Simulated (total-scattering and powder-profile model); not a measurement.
# EuCo₂P₂: G(r) from the crystal structure

EuCo₂P₂ in the tetragonal space group I4/mmm, a = 3.782 Å and c = 10.870 Å (computed by DFT). G(r) = 4πr(ρ(r) − ρ₀) was simulated for neutrons from the atoms' positions and thermal motion, cut at Q = 35 Å⁻¹ as a measurement would be.

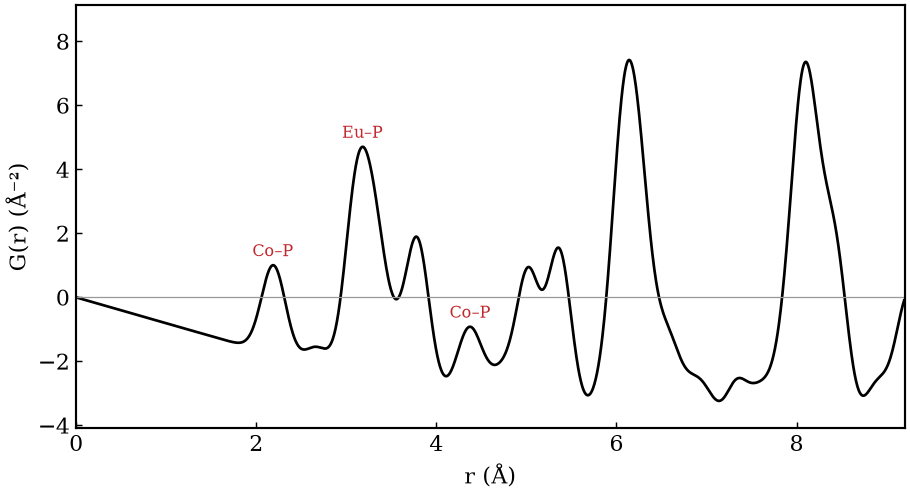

Co–P pairs make the first peak, at 2.19 Å. In the structure Co has four P neighbours at 2.19 Å. Next come Co–Co pairs at 2.67 Å. Below the first distance there are no pairs, so G(r) falls along −4πρ₀r, here with ρ₀ = 0.064 atoms/Å³.
